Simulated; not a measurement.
## WBr6: geometry relaxation

WBr6 (molecule in a box, 7 atoms in the cell), computed with DFT PBE+D3(BJ), scalar-relativistic, plane waves, PAW, no spin polarisation.

The structure derives from a Materials Project entry. It belongs to a series of runs on one base structure; here: molecule 1 of the crystal alone in a box. Figures and captions count atoms from 1; the log counts them from 0 in places.

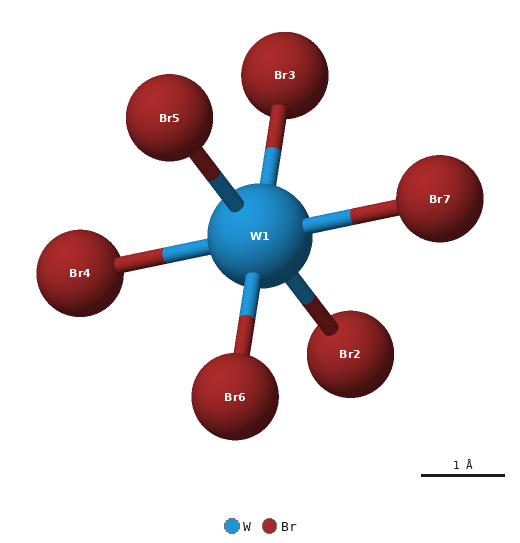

The structure as given in the input (ball-and-stick view of the molecule without its box, seen at a tilt; atoms are numbered from 1 in the order of the input). Bond lengths as drawn: Br–W 2.47 Å.

**Summary**

| quantity | value |
| --- | --- |
| outcome | converged |
| electrons treated | 56 |
| free energy | −27087.7230 eV |
| Fermi energy | −5.245 eV |
| gap on the k-point mesh | 1.46 eV |
| final volume | 2014.22 Å³ |
| largest force (length of the vector) at the end | under 0.001 eV/Å |
| hardware | 2 threads of Arm Neoverse V2, 24 GiB of memory available, shared host |
| wall time | 15 s (CPU time 29 s) |
| peak memory | 1 GiB |

**Notes**

Spin–orbit coupling is left out, which matters for W.

**Input file**
```yaml
crystal:
  lattice:
    - [13.0, 0.0, 0.0]
    - [0.0, 12.7, 0.0]
    - [0.0, 0.0, 12.2]
  atoms:
    - { symbol: W, position: [0.5, 0.5, 0.5] }
    - { symbol: Br, position: [0.6551291222, 0.501241014, 0.3834725459] }
    - { symbol: Br, position: [0.4213854912, 0.6368987756, 0.3834725459] }
    - { symbol: Br, position: [0.4234853866, 0.3618602104, 0.3834725459] }
    - { symbol: Br, position: [0.3448708778, 0.498758986, 0.6165274541] }
    - { symbol: Br, position: [0.5786145088, 0.3631012244, 0.6165274541] }
    - { symbol: Br, position: [0.5765146134, 0.6381397896, 0.6165274541] }
basis:
  ecutwfc: 420
kpoints:
  mp_grid: { grid: [1, 1, 1] }
hamiltonian:
  xc: pbe
  dispersion: d3bj
scf:
  occupations: { method: gaussian, width: 0.01 }
output:
  forces: true
  eigenvalues: true
relax:
  adjacent_minimum: "off"
  f_tol: 0.01
  max_steps: 60
```

Launched with:
```bash
dft run input.yaml --threads 2 --pin off --max-ram 5120MiB --backend cpu --events-out ev --progress --plain --runs-dir out
```

**Output**
```
Engine: dft, aarch64-unknown-linux-gnu
Pseudopotentials: kind: paw
Pseudopotential: W, paw, valence charge 14, recommended cutoff 420 eV (normal), W.paw
Pseudopotential: Br, paw, valence charge 7, recommended cutoff 420 eV (normal), Br.paw
Functional definition: PBE
  parameter kappa = 0.804
  parameter beta = 0.06672455060314922
  exchange = pbe_x(kappa = kappa, mu = beta*pi^2/3)
  correlation = pbe_c(beta = beta)
Crystal: 7 atoms, lattice volume = 2014.220 Å³
Basis set: ecut = 420 eV, 39425 PW (Γ), exchange–correlation on 180×180×180 points (8 copies of the dense FFT grid, shifted against one another)
Bands: 35, of which v1, the nominal top of the filled ones, is band 28 counted from 1 (27 counted from 0)
Symmetry: 2 space group operations
Space group: P-1 (ITA 2), of the structure as read, at distance tolerance 1.3e-4 Å
k-points: 1
Non-local potential: W, projectors of the file, l = 0: 3, l = 1: 2, l = 2: 2, l = 3: 1
Non-local potential: Br, projectors of the file, l = 0: 2, l = 1: 2, l = 2: 2
PAW form: soft (Blöchl's): semilocal exchange-correlation on the pseudo side does not see the compensation charge
PAW one-centre angular grid: W, 590 points (default); XC on 64 Gauss nodes
PAW one-centre angular grid: Br, 110 points (default); XC on 64 Gauss nodes
Initial density: superposition of atomic densities (neutral atoms: chi_scale 0, normalization atom), corrected by the library's trained network
Initial wavefunctions: pseudopotential atomic-orbital guess
Functional: x = pbe(κ = 0.804, μ = 0.2195149727645171), c = pbe(β = 0.06672455060314922)
SCF iter   1: F=—  HF=-27087.737354 eV  |F-HF|=—  |Δ(HF+E_count)|=         —  Δρ=1.69e-3  dr2=2.32e-1  ethr=1.77e-3  ⟨swp⟩=10.0  Hψ=191  notcnv=0
preconditioner: auto → Resta (q_TF=auto, 1.502 Å⁻¹)  ε∞=1.5  [insulator: Δε(μ)=1.593 eV  Ē_g=8.392 eV  σ=0.010 eV  W_gap=1.00  n_scr=112 (ndim 8)  ℏωp=5.7 eV  f_vac=0.830  D(μ)=0.00/eV (n_scr^D=0)  ε∞_Penn≈1.5  vacuum switching on, ρ_ref=5.1e-3 e/Å³]
SCF iter   2: F=—  HF=-27087.845180 eV  |F-HF|=—  |Δ(HF+E_count)|=   1.08e-1  Δρ=3.82e-3  dr2=1.04e0  ethr=4.14e-4  ⟨swp⟩=3.0  Hψ=71  notcnv=0  defer=2  recentre
SCF iter   3: F=—  HF=-27087.716500 eV  |F-HF|=—  |Δ(HF+E_count)|=   1.29e-1  Δρ=3.45e-4  dr2=2.77e-3  ethr=4.14e-4  ⟨swp⟩=3.0  Hψ=61  notcnv=0  defer=2
SCF iter   4: F=—  HF=-27087.721566 eV  |F-HF|=—  |Δ(HF+E_count)|=   5.07e-3  Δρ=9.08e-5  dr2=2.49e-4  ethr=4.94e-6  ⟨swp⟩=2.0  Hψ=72  notcnv=0  defer=2
SCF iter   5: F=—  HF=-27087.722477 eV  |F-HF|=—  |Δ(HF+E_count)|=   9.11e-4  Δρ=2.29e-5  dr2=1.02e-5  ethr=4.45e-7  ⟨swp⟩=2.0  Hψ=52  notcnv=0  defer=2
SCF iter   6: F=—  HF=-27087.722479 eV  |F-HF|=—  |Δ(HF+E_count)|=   2.31e-6  Δρ=9.11e-6  dr2=4.80e-6  ethr=4.46e-9  ⟨swp⟩=19.0  Hψ=231  notcnv=0
SCF iter   7: F=-27087.722478 eV  HF=-27087.722478 eV  |F-HF|=6.06e-7  |Δ(HF+E_count)|=   7.04e-7  Δρ=3.67e-6  dr2=7.74e-7  ethr=4.46e-9  ⟨swp⟩=5.0  Hψ=131  notcnv=0
SCF 1 converged in 7 iterations: F = -27087.722478 eV  dr2 = 7.74e-7
  greatest PAW one-centre occupation: 1.000 electrons in one spin orbital (limit 2), on the W atom at site 0 (counted from 0), in its partial waves of l = 0
relax step   1: F+E_penalty+E_count = -27087.72247757 eV  Δ(F+E_penalty+E_count) = +0.000e0 eV  max|allowed force component| = 3.822e-2 eV/Å  Δτ_max = 0.0000 Å  (7 SCF iters, dr2 threshold 2.50e-6 eV, accepted)
Initial density: handed on by an earlier stage of this run
Initial wavefunctions: those handed on with the density
iter 1 solved again at ethr=5.44e-6 eV; its pass at ethr=3.10e-3 eV (dr2=3.05e-3 eV) is discarded
SCF iter   1: F=—  HF=-27087.718681 eV  |F-HF|=—  |Δ(HF+E_count)|=         —  Δρ=2.59e-4  dr2=3.12e-3  ethr=5.44e-6  ⟨swp⟩=2.0  Hψ=122  notcnv=0  defer=2
preconditioner: auto → Resta (q_TF=auto, 1.502 Å⁻¹)  ε∞=1.5  [insulator: Δε(μ)=1.466 eV  Ē_g=7.907 eV  σ=0.010 eV  W_gap=1.00  n_scr=112 (ndim 8)  ℏωp=5.6 eV  f_vac=0.827  D(μ)=0.00/eV (n_scr^D=0)  ε∞_Penn≈1.5  vacuum switching on, ρ_ref=4.5e-3 e/Å³]
SCF iter   2: F=—  HF=-27087.719586 eV  |F-HF|=—  |Δ(HF+E_count)|=   9.05e-4  Δρ=3.95e-4  dr2=1.06e-2  ethr=5.44e-6  ⟨swp⟩=3.0  Hψ=61  notcnv=0  defer=2  recentre
SCF iter   3: F=—  HF=-27087.718318 eV  |F-HF|=—  |Δ(HF+E_count)|=   1.27e-3  Δρ=1.34e-4  dr2=5.04e-4  ethr=5.44e-6  ⟨swp⟩=3.0  Hψ=61  notcnv=0  defer=2
SCF iter   4: F=—  HF=-27087.718256 eV  |F-HF|=—  |Δ(HF+E_count)|=   6.21e-5  Δρ=1.80e-5  dr2=4.00e-6  ethr=9.00e-7  ⟨swp⟩=2.0  Hψ=60  notcnv=0  defer=2
SCF iter   5: F=—  HF=-27087.718416 eV  |F-HF|=—  |Δ(HF+E_count)|=   1.60e-4  Δρ=5.99e-6  dr2=1.27e-6  ethr=7.15e-9  ⟨swp⟩=2.0  Hψ=48  notcnv=0  defer=2
SCF iter   6: F=—  HF=-27087.718416 eV  |F-HF|=—  |Δ(HF+E_count)|=   9.08e-8  Δρ=3.06e-6  dr2=4.11e-7  ethr=2.27e-9  ⟨swp⟩=2.0  Hψ=51  notcnv=0  defer=2
SCF iter   7: F=-27087.718416 eV  HF=-27087.718416 eV  |F-HF|=2.46e-8  |Δ(HF+E_count)|=   6.19e-8  Δρ=1.07e-6  dr2=3.95e-8  ethr=1.79e-10  ⟨swp⟩=13.0  Hψ=175  notcnv=0
SCF 2 converged in 7 iterations: F = -27087.718416 eV  dr2 = 3.95e-8
relax step   2: F+E_penalty+E_count = -27087.71841610 eV  Δ(F+E_penalty+E_count) = +4.061e-3 eV  max|allowed force component| = 9.509e-2 eV/Å  Δτ_max = 0.0220 Å  (7 SCF iters, rejected (line search))
SCF iter   1: F=—  HF=-27087.722801 eV  |F-HF|=—  |Δ(HF+E_count)|=         —  Δρ=1.59e-4  dr2=6.41e-4  ethr=3.41e-5  ⟨swp⟩=3.0  Hψ=85  notcnv=0  defer=2
preconditioner: auto → Resta (q_TF=auto, 1.502 Å⁻¹)  ε∞=1.5  [insulator: Δε(μ)=1.451 eV  Ē_g=7.910 eV  σ=0.010 eV  W_gap=1.00  n_scr=112 (ndim 8)  ℏωp=5.6 eV  f_vac=0.827  D(μ)=0.00/eV (n_scr^D=0)  ε∞_Penn≈1.5  vacuum switching on, ρ_ref=4.5e-3 e/Å³]
SCF iter   2: F=—  HF=-27087.722894 eV  |F-HF|=—  |Δ(HF+E_count)|=   9.34e-5  Δρ=1.48e-4  dr2=1.26e-3  ethr=1.15e-6  ⟨swp⟩=2.0  Hψ=66  notcnv=0  defer=2
SCF iter   3: F=—  HF=-27087.722779 eV  |F-HF|=—  |Δ(HF+E_count)|=   1.15e-4  Δρ=8.57e-5  dr2=3.72e-4  ethr=1.15e-6  ⟨swp⟩=2.0  Hψ=56  notcnv=0  defer=2
SCF iter   4: F=—  HF=-27087.722744 eV  |F-HF|=—  |Δ(HF+E_count)|=   3.48e-5  Δρ=3.07e-5  dr2=4.13e-5  ethr=6.64e-7  ⟨swp⟩=1.0  Hψ=33  notcnv=0  defer=2
SCF iter   5: F=—  HF=-27087.722902 eV  |F-HF|=—  |Δ(HF+E_count)|=   1.58e-4  Δρ=7.17e-6  dr2=2.21e-6  ethr=7.38e-8  ⟨swp⟩=1.0  Hψ=33  notcnv=0  defer=2
SCF iter   6: F=-27087.722902 eV  HF=-27087.722902 eV  |F-HF|=1.14e-8  |Δ(HF+E_count)|=   2.85e-8  Δρ=9.71e-7  dr2=1.97e-8  ethr=1.79e-10  ⟨swp⟩=13.0  Hψ=198  notcnv=0
SCF 3 converged in 6 iterations: F = -27087.722902 eV  dr2 = 1.97e-8
relax step   3: F+E_penalty+E_count = -27087.72290180 eV  Δ(F+E_penalty+E_count) = -4.242e-4 eV  max|allowed force component| = 1.747e-2 eV/Å  Δτ_max = 0.0057 Å  (6 SCF iters, accepted)
SCF iter   1: F=—  HF=-27087.723022 eV  |F-HF|=—  |Δ(HF+E_count)|=         —  Δρ=4.16e-5  dr2=1.28e-4  ethr=8.31e-8  ⟨swp⟩=3.0  Hψ=106  notcnv=0  defer=2
preconditioner: auto → Resta (q_TF=auto, 1.502 Å⁻¹)  ε∞=1.5  [insulator: Δε(μ)=1.457 eV  Ē_g=7.916 eV  σ=0.010 eV  W_gap=1.00  n_scr=112 (ndim 8)  ℏωp=5.6 eV  f_vac=0.827  D(μ)=0.00/eV (n_scr^D=0)  ε∞_Penn≈1.5  vacuum switching on, ρ_ref=4.5e-3 e/Å³]
SCF iter   2: F=—  HF=-27087.723069 eV  |F-HF|=—  |Δ(HF+E_count)|=   4.69e-5  Δρ=8.39e-5  dr2=4.98e-4  ethr=8.31e-8  ⟨swp⟩=2.0  Hψ=70  notcnv=0  defer=2  recentre
SCF iter   3: F=—  HF=-27087.723006 eV  |F-HF|=—  |Δ(HF+E_count)|=   6.32e-5  Δρ=9.87e-6  dr2=1.23e-6  ethr=8.31e-8  ⟨swp⟩=2.0  Hψ=57  notcnv=0  defer=2
SCF iter   4: F=-27087.723000 eV  HF=-27087.723000 eV  |F-HF|=7.64e-9  |Δ(HF+E_count)|=   5.64e-6  Δρ=1.83e-6  dr2=4.65e-8  ethr=1.79e-10  ⟨swp⟩=11.0  Hψ=175  notcnv=0
SCF 4 converged in 4 iterations: F = -27087.723000 eV  dr2 = 4.65e-8
relax step   4: F+E_penalty+E_count = -27087.72300045 eV  Δ(F+E_penalty+E_count) = -9.865e-5 eV  max|allowed force component| = 1.714e-4 eV/Å  Δτ_max = 0.0015 Å  (4 SCF iters, accepted)
```

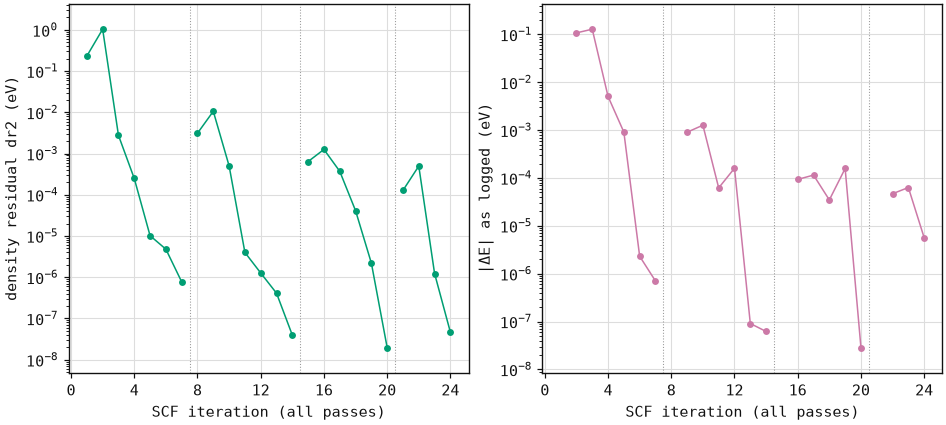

Convergence of the self-consistent field: density residual dr2 and size of the energy change against the SCF iteration. The dotted lines part the SCF passes of the relaxation: geometry steps, rejected trials and re-solves on a re-selected basis. The passes take 7, 7, 6 and 4 iterations.

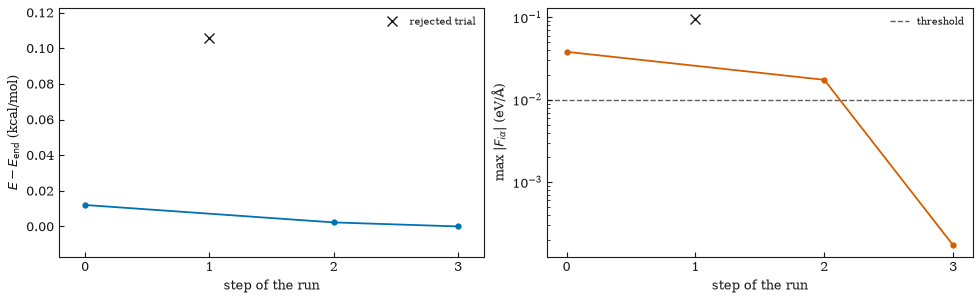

Progress of the relaxation, step by step (the first geometry is step 0 here and step 1 in the log). The largest moves after the best rigid fit, 0.005 Å, are those of Br2, Br3, Br4, Br5, Br6 and Br7. W stays in place. The energy falls by 0.01 kcal/mol in 3 geometry steps. The largest force component goes from 0.038 to 0.00017 eV/Å. The line search rejected the trial step at point 1 (counted from 0) and went back. (Atoms are counted from 1 in the order of the input.)

```
SCF converged after 4 iterations
Free energy (F): -27087.723000 eV
Harris-Foulkes:  -27087.723000 eV  (|F-HF|=7.64e-9)
Internal energy: -27087.723000 eV  (E = F + TS)
E sigma→0 (E₀):  -27087.723000 eV
Fermi energy:    -5.245104 eV
--- Per-component energies (eV) ---
  E_band       = -938.563581
  E_kinetic    = 1239.143299
  E_local      = -11008.638799  (includes V_loc(G=0)·N_el)
  E_nonlocal   = 420.859122
  E_hartree    = 4726.637611
  E_xc         = -1845.962024
  E_vxc        = -849.432846  (∫ρ·V_xc dr)
  E_paw        = -22041.780818  (= ΣΔE_a)
  E_vpaw       = -193.766394  (= ΣTr[D̂ρ^β])
  E_aug_tail   = -0.000069  (compensation charges beyond the density's cutoff)
  E_ewald      = 1422.595884
  E_disp       = -0.577208  (pairwise vdW)
  E_smearing   = -0.000000  (= −TS)
  E_closure    = 0.000000  (closes the sum)
  Σ components = -27087.723000   (vs F -27087.723000, Δ=0.00e0)
--- Forces (eV/Å), atoms counted from 1 ---
  atom   1  W      0.00000000     0.00000000     0.00000000
  atom   2  Br     0.00010068     0.00000183    -0.00007746
  atom   3  Br     0.00010972    -0.00017141     0.00010684
  atom   4  Br     0.00005103     0.00006953     0.00002428
  atom   5  Br    -0.00010068    -0.00000183     0.00007746
  atom   6  Br    -0.00010972     0.00017141    -0.00010684
  atom   7  Br    -0.00005103    -0.00006953    -0.00002428
  max |Σ_I F_I| component: 1.36e-20 eV/Å
--- Band table (eV) ---
  k-point 0: bands = ["-81.0294", "-45.1276", "-45.1276", "-45.1276", "-19.8713", "-19.2313", "-19.2313", "-19.1730", "-19.1730", "-19.1729", "-10.0215", "-9.3742", "-9.3742", "-8.7889", "-8.7888", "-8.7888", "-8.1498", "-8.1498", "-8.1497", "-6.6514", "-6.6513", "-6.6513", "-6.5170", "-6.5170", "-6.5168", "-5.9754", "-5.9754", "-5.9753", "-4.5149", "-4.5147", "-4.5145", "-1.6045", "-1.6024", "0.0947", "1.1677"]
--- Relaxed structure (4 steps of the walk, 3 accepted, 0 SCFs on fresh bases) ---
  F+E_penalty+E_count = -27087.72300045 eV   max|allowed force component| = 1.714e-4 eV/Å
  atoms:
    - { symbol: W, position: [0.5, 0.5, 0.5] }
    - { symbol: Br, position: [0.6551354569146325, 0.5012410065642832, 0.38310468106519824] }
    - { symbol: Br, position: [0.42138159460064234, 0.6369088002922579, 0.3831036935564264] }
    - { symbol: Br, position: [0.4234820686082964, 0.3618507627473691, 0.383104185689497] }
    - { symbol: Br, position: [0.34486454308536746, 0.4987589934357169, 0.6168953189348018] }
    - { symbol: Br, position: [0.5786184053993577, 0.3630911997077423, 0.6168963064435736] }
    - { symbol: Br, position: [0.5765179313917036, 0.638149237252631, 0.6168958143105031] }
```

**Trajectory as extended XYZ (Å, eV, eV/Å), 4 frames, from step=1 to step=4**
```
7
Lattice="13.0000 0.0000 0.0000 0.0000 12.7000 0.0000 0.0000 0.0000 12.2000" Properties=species:S:1:pos:R:3:forces:R:3 step=1 energy=-27087.72248
W     6.5000    6.3500    6.1000    0.0000   0.0000   0.0000
Br    8.5167    6.3658    4.6784    0.0261   0.0002  -0.0378
Br    5.4780    8.0886    4.6784   -0.0135   0.0232  -0.0382
Br    5.5053    4.5956    4.6784   -0.0131  -0.0232  -0.0381
Br    4.4833    6.3342    7.5216   -0.0261  -0.0002   0.0378
Br    7.5220    4.6114    7.5216    0.0135  -0.0232   0.0382
Br    7.4947    8.1044    7.5216    0.0131   0.0232   0.0381
7
Lattice="13.0000 0.0000 0.0000 0.0000 12.7000 0.0000 0.0000 0.0000 12.2000" Properties=species:S:1:pos:R:3:forces:R:3 step=2 energy=-27087.71842 accepted=F
W     6.5000    6.3500    6.1000    0.0000   0.0000   0.0000
Br    8.5096    6.3657    4.6575   -0.0027   0.0000   0.0950
Br    5.4816    8.0827    4.6576    0.0015  -0.0033   0.0951
Br    5.5088    4.6016    4.6576    0.0013   0.0031   0.0950
Br    4.4904    6.3343    7.5425    0.0027   0.0000  -0.0950
Br    7.5184    4.6173    7.5424   -0.0015   0.0033  -0.0951
Br    7.4912    8.0984    7.5424   -0.0013  -0.0031  -0.0950
7
Lattice="13.0000 0.0000 0.0000 0.0000 12.7000 0.0000 0.0000 0.0000 12.2000" Properties=species:S:1:pos:R:3:forces:R:3 step=3 energy=-27087.72290
W     6.5000    6.3500    6.1000    0.0000   0.0000   0.0000
Br    8.5177    6.3658    4.6728   -0.0175  -0.0001   0.0144
Br    5.4775    8.0896    4.6727    0.0091  -0.0154   0.0147
Br    5.5048    4.5947    4.6727    0.0087   0.0154   0.0145
Br    4.4823    6.3342    7.5272    0.0175   0.0001  -0.0144
Br    7.5225    4.6104    7.5273   -0.0091   0.0154  -0.0147
Br    7.4952    8.1053    7.5273   -0.0087  -0.0154  -0.0145
7
Lattice="13.0000 0.0000 0.0000 0.0000 12.7000 0.0000 0.0000 0.0000 12.2000" Properties=species:S:1:pos:R:3:forces:R:3 step=4 energy=-27087.72300
W     6.5000    6.3500    6.1000    0.0000   0.0000   0.0000
Br    8.5168    6.3658    4.6739    0.0001   0.0000  -0.0001
Br    5.4780    8.0887    4.6739    0.0001  -0.0002   0.0001
Br    5.5053    4.5955    4.6739    0.0001   0.0001   0.0000
Br    4.4832    6.3342    7.5261   -0.0001   0.0000   0.0001
Br    7.5220    4.6113    7.5261   -0.0001   0.0002  -0.0001
Br    7.4947    8.1045    7.5261   -0.0001  -0.0001   0.0000
```
